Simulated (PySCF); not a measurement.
# SiH4O (Si(OH)H3) at B3LYP/STO-6G

What is the vertical ionisation energy of SiH4O (Si(OH)H3) at B3LYP/STO-6G? The job is set up through a Python script.

Program for the calculation: PySCF 2.14.0.

6 further runs of the same task are left out: 6 set aside as unsound or not needed.

## Step 1: The structure to begin with

The species is SiH4O (6 atoms), meant as a singlet with charge 0. SMILES: `[H][Si]([H])([H])O`. The coordinates come from a GFN2-xTB relaxation.

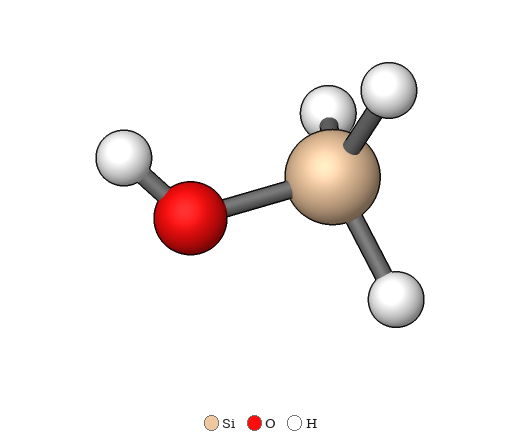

Viewed from a chosen angle; silicon light orange, oxygen red, hydrogen white.

## Step 2: The energy at B3LYP/STO-6G

Contents of geometry.xyz:

```xyz
6

Si    -0.059940    -0.114970    -0.407910
O     -0.059540    -0.091910     1.217130
H      0.327320     0.620940     1.717260
H      1.313150    -0.112770    -0.916850
H     -0.760380     1.058380    -0.933190
H     -0.760600    -1.359670    -0.676430
```

Contents of run.py:

```python
from pyscf import gto, dft

mol = gto.M(
    atom='geometry.xyz',
    basis='sto-6g',
    max_memory=1860,
    verbose=3,
)

calc0 = dft.RKS(mol, xc='b3lyp')
calc0.grids.level = 5
calc0.conv_tol = 1e-10
calc0.kernel()
if not calc0.converged:
    calc0 = calc0.newton().run(calc0.mo_coeff, calc0.mo_occ)

energy = calc0.e_tot
print('E(%s) = %.9f' % ('B3LYP', energy))
```

Started as:

```
OMP_NUM_THREADS=1 python run.py
```

Output:

```text
converged SCF energy = -365.724646788158
E(B3LYP) = -365.724646788
```

It took 3.6 s on 1 thread of Arm Neoverse V1, shared host; peak memory 0.2 GiB.

## Step 3: The doublet cation, same level

Contents of job.py:

```python
from pyscf import gto, dft

molecule = gto.M(
    atom='''
Si    -0.113270    -0.217262    -0.770838
O     -0.112514    -0.173685     2.300042
H      0.618545     1.173407     3.245151
H      2.481494    -0.213104    -1.732595
H     -1.436910     2.000048    -1.763474
H     -1.437326    -2.569404    -1.278267
''',
    spin=1,
    verbose=4,
    charge=1,
    unit='bohr',
    max_memory=1860,
    basis='sto-6g',
)

mf = dft.UKS(molecule)
mf.xc = 'b3lyp'
mf.grids.level = 5
mf.conv_tol = 1e-10
mf.kernel()
if not mf.converged:
    mf = mf.newton().run(mf.mo_coeff, mf.mo_occ)

etot = mf.e_tot
print('E(%s) = %.9f' % ('B3LYP', etot))
```

Started as:

```
OMP_NUM_THREADS=1 python job.py
```

Output:

```text
PySCF version 2.14.0

[INPUT] num. atoms = 6
[INPUT] num. electrons = 25
[INPUT] charge = 1
[INPUT] spin (= nelec alpha-beta = 2S) = 1
[INPUT] symmetry False subgroup None
[INPUT] Mole.unit = bohr
[INPUT] Symbol           X                Y                Z      unit          X                Y                Z       unit  Magmom
[INPUT]  1 Si    -0.059939902681  -0.114970099199  -0.407909902911 AA   -0.113270000000  -0.217262000000  -0.770838000000 Bohr   0.0
[INPUT]  2 O     -0.059539844709  -0.091910143879   1.217129810559 AA   -0.112514000000  -0.173685000000   2.300042000000 Bohr   0.0
[INPUT]  3 H      0.327319917929   0.620940243534   1.717259955194 AA    0.618545000000   1.173407000000   3.245151000000 Bohr   0.0
[INPUT]  4 H      1.313150073835  -0.112769780356  -0.916849789754 AA    2.481494000000  -0.213104000000  -1.732595000000 Bohr   0.0
[INPUT]  5 H     -0.760380026143   1.058379822346  -0.933190252850 AA   -1.436910000000   2.000048000000  -1.763474000000 Bohr   0.0
[INPUT]  6 H     -0.760600163863  -1.359670042447  -0.676429765871 AA   -1.437326000000  -2.569404000000  -1.278267000000 Bohr   0.0

nuclear repulsion = 65.669483060907
number of shells = 12
number of NR pGTOs = 108
number of NR cGTOs = 18
basis = sto-6g
ecp = {}

******** <class 'pyscf.dft.uks.UKS'> ********
method = UKS
initial guess = minao
damping factor = 0
level_shift factor = 0
DIIS = <class 'pyscf.scf.diis.CDIIS'>
diis_start_cycle = 1
diis_space = 8
diis_damp = 0
SCF conv_tol = 1e-10
SCF conv_tol_grad = None
SCF max_cycles = 50
direct_scf = True
direct_scf_tol = 1e-13
number electrons alpha = 13  beta = 12
XC library pyscf.dft.libxc version 7.0.0
    S. Lehtola, C. Steigemann, M. J.T. Oliveira, and M. A.L. Marques.,  SoftwareX 7, 1–5 (2018)
XC functionals = b3lyp
    P. J. Stephens, F. J. Devlin, C. F. Chabalowski, and M. J. Frisch.,  J. Phys. Chem. 98, 11623 (1994)
radial grids:
    Treutler-Ahlrichs [JCP 102, 346 (1995); DOI:10.1063/1.469408] (M4) radial grids

becke partition: Becke, JCP 88, 2547 (1988); DOI:10.1063/1.454033
pruning grids: <function nwchem_prune>
grids dens level: 5
symmetrized grids: False
atomic radii adjust function: <function treutler_atomic_radii_adjust>
small_rho_cutoff = 0
Set gradient conv threshold to 1e-05
tot grids = 180696
init E= -365.684605102053
[... the frontier-level lines of each cycle are left out ...]

cycle= 1 E= -365.272350715239  delta_E= 0.412  |g|= 0.391  |ddm|= 1.86
cycle= 2 E= -365.031033044343  delta_E= 0.241  |g|= 0.787  |ddm|= 1.53
cycle= 3 E= -365.410837843529  delta_E= -0.38  |g|= 0.156  |ddm|= 0.901
cycle= 4 E= -365.426539183351  delta_E= -0.0157  |g|= 0.041  |ddm|= 0.179
cycle= 5 E= -365.427727930569  delta_E= -0.00119  |g|= 0.00596  |ddm|= 0.058
cycle= 6 E= -365.427757925097  delta_E= -3e-05  |g|= 0.000868  |ddm|= 0.0114
cycle= 7 E= -365.427758928435  delta_E= -1e-06  |g|= 0.000284  |ddm|= 0.00274
cycle= 8 E= -365.427759032605  delta_E= -1.04e-07  |g|= 8.52e-05  |ddm|= 0.000854
cycle= 9 E= -365.42775904023  delta_E= -7.62e-09  |g|= 2.04e-05  |ddm|= 0.000192
cycle= 10 E= -365.427759041231  delta_E= -1e-09  |g|= 5.02e-06  |ddm|= 9.79e-05
cycle= 11 E= -365.427759041593  delta_E= -3.61e-10  |g|= 2.86e-06  |ddm|= 7.91e-05
cycle= 12 E= -365.427759041722  delta_E= -1.29e-10  |g|= 1.07e-06  |ddm|= 7.24e-05
cycle= 13 E= -365.427759041724  delta_E= -2.73e-12  |g|= 3.23e-07  |ddm|= 7.88e-06
Extra cycle  E= -365.427759041725  delta_E= -5.68e-13  |g|= 2.91e-07  |ddm|= 1.3e-06
converged SCF energy = -365.427759041725  <S^2> = 0.75478351  2S+1 = 2.0047778
E(B3LYP) = -365.427759042
```

Run time: 7.2 s. Hardware: 1 thread of Arm Neoverse V1, shared host; peak memory 0.2 GiB.

## Step 4: Results

At B3LYP/STO-6G:

| quantity | value |
| --- | --- |
| singlet SiH4O: total energy | -365.72465 Eh |
| singlet SiH4O: dipole moment | 1.20 D |
| singlet SiH4O: HOMO energy | -3.94 eV |
| singlet SiH4O: LUMO energy | 7.72 eV |
| singlet SiH4O: HOMO–LUMO gap | 11.65 eV |
| doublet cation: total energy | -365.42776 Eh |
| doublet cation: HOMO energy (highest over α and β) | -14.95 eV |
| doublet cation: LUMO energy (lowest over α and β) | -12.00 eV |
| doublet cation: ⟨S²⟩ | 0.755 |
| vertical ionisation energy (to the doublet cation) | 8.079 eV |

What this shows: Removing an electron at fixed nuclei costs 8.08 eV (186 kcal/mol). −ε(HOMO) before ionisation, 3.94 eV, is 4.14 eV below this ionisation energy. In a minimal basis such a difference can be off by several eV, whatever the method. Mulliken charges (doublet cation) run from -0.16 on O2 to +0.80 on Si1; they depend strongly on the basis.
